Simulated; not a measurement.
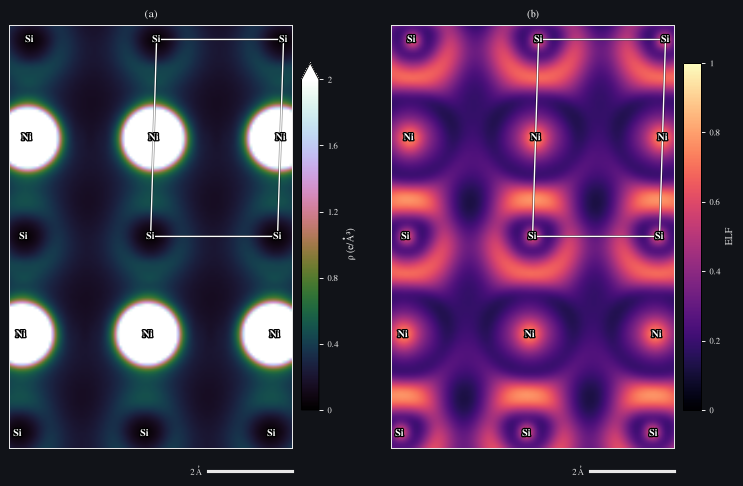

Figure 1: SiNi. (a) valence pseudo-density; (b) ELF on the (010) plane of the conventional cell.

Space group P-1; changed on purpose from its base cell (equal xy, yz and zx shear strains of +3 %, PAW files); the program warned that a starting moment wasn't kept; spin-polarised, but the moments vanished.

These are results of DFT, PBE, PAW with the program's default frozen-core files, scalar-relativistic, not measurements.

Core electrons are frozen (PAW), and the valence fields are smoothed inside the atomic spheres.

Question: What does the map show?

Answer: Atoms in the plane: Si and Ni.
Si–Ni (2.34 Å): the density is about 0.43 e/Å³ at the midpoint; the ELF peaks at about 0.70 in the valence shell of Si, 0.9 Å from its nucleus, and is about 0.45 at the midpoint.
Between the atoms the lowest density in this plane is 0.15 e/Å³.
The features right at Ni lie inside the PAW spheres, where the map follows smoothed inner orbitals and isn't to be read closely.

Question: Does the calculation make it a metal, or give it a gap?

Answer: It is metallic or semimetallic at this level of theory: no gap opens.

Cost: the run behind this (4 atoms in its input) took 88 s of wall time on one thread of Intel Xeon Platinum 8488C (Sapphire Rapids), with a peak memory of 1 GiB. Command: `dft run input.yaml --threads 1 --pin off --max-ram 6144MiB --backend cpu --events-out ev --progress --plain --runs-dir out`. The host was shared with other jobs. The program was a development build.
